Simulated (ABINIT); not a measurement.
# Phonon branches of Sr

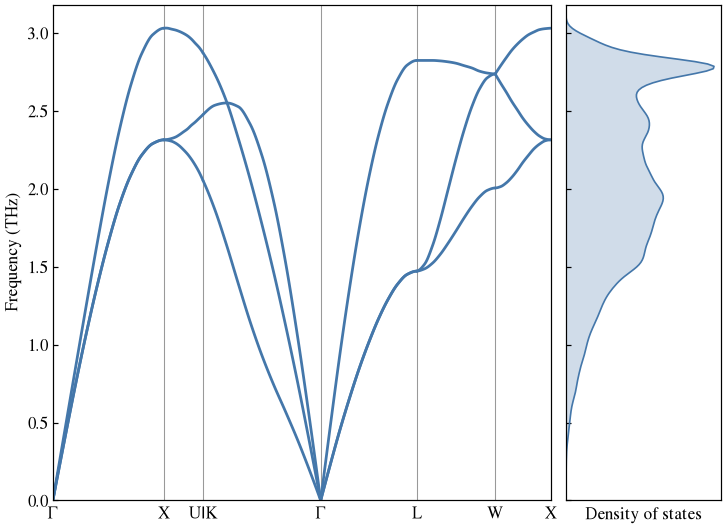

Strontium (Sr) in the cubic space group Fm3̄m, a = 6.020 Å. The plot shows phonons computed with PBE in ABINIT from force constants that density-functional perturbation theory gave on 4 × 4 × 4 wavevectors (a plane-wave cutoff of 762 eV and 12 × 12 × 12 k-points), at the computed lattice constants. The density of states is smoothed a little.

There is one atom in the primitive cell, so all three branches are acoustic. The top of the dispersion is 3.03 THz, reached at X. The slopes of the acoustic branches next to Γ give speeds of sound towards X of 2.2 km/s for the two transverse waves and 2.5 km/s for the longitudinal one. Along Γ–X, for example, the two lowest branches coincide: they are the transverse acoustic pair, which reaches 2.31 THz at X. At 300 K the thermal energy kT corresponds to 6.25 THz; the harmonic heat capacity then reaches 99 % of the classical 3R per mole of atoms.

| point | frequencies (THz) |
| --- | --- |
| Γ | 0.00 (3×) |
| X | 2.31 (2×), 3.03 |
| U, K | 2.05, 2.48, 2.87 |
| L | 1.47 (2×), 2.82 |
| W | 2.01, 2.74 (2×) |

Measured cost of this study's runs, whether or not they are used above (ABINIT, PBE, Sr, 1 atom, k-mesh 12×12×12, cutoff 28 Ha), on shared hosts:

| run | q-mesh | hardware | wall time |
| --- | --- | --- | --- |
| single point | – | 8 MPI ranks of Arm Neoverse V1 | 10 s |
| phonons by linear response | 4×4×4 | 8 MPI ranks of Arm Neoverse V1 | 42 min |
| phonon dispersion | 4×4×4 | 1 thread of Arm Neoverse V1 | 0.54 s |

Each time is that of one step. Some steps read the files of earlier runs, which need not all be listed here.
